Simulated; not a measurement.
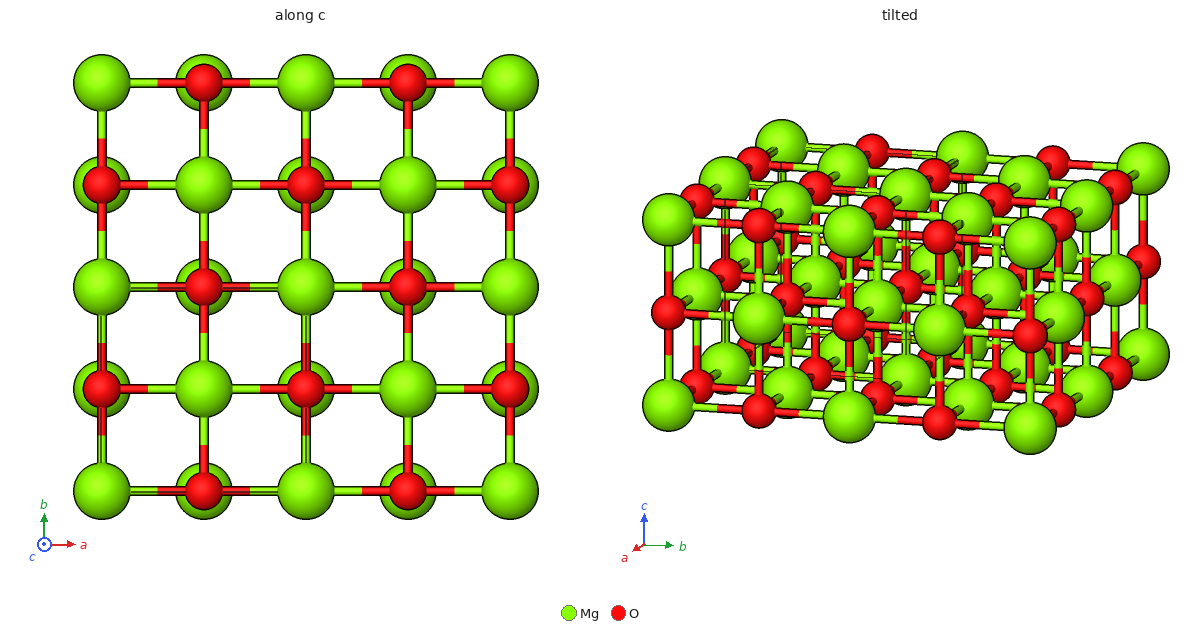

Ball-and-stick drawing of the structure, looking along the c axis and slightly off an axis. Shown are 2×2×1 repeats of the conventional unit cell, one of them outlined in solid lines.

MgO, space group Fm-3m (No. 225), a = 4.14 Å, b = 4.14 Å, c = 4.14 Å, α = 90.00°, β = 90.00°, γ = 90.00°.

Level of theory and settings: DFT LDA, scalar-relativistic, plane waves, PAW, a basis cut at 420 eV, k-points about 0.26 Å⁻¹ apart, no spin polarisation.

### Is it conducting or gapped at this level?

An insulator at this level, with a gap of 5.15 eV on the k-mesh (the true edges may lie between mesh points, so the gap can be somewhat smaller).

Starting structure: a measured structure from the Crystallography Open Database. It was relaxed with the program, DFT LDA, scalar-relativistic, plane waves, PAW under a constraint or pressure on the cell, so some stress remains.

The LDA cell relaxation behind this (2 atoms in its input) took 4.2 s of wall time on one thread of Intel Xeon at 2.7 GHz, with a peak memory of 0.29 GiB. The host was shared, and the program was a development build.
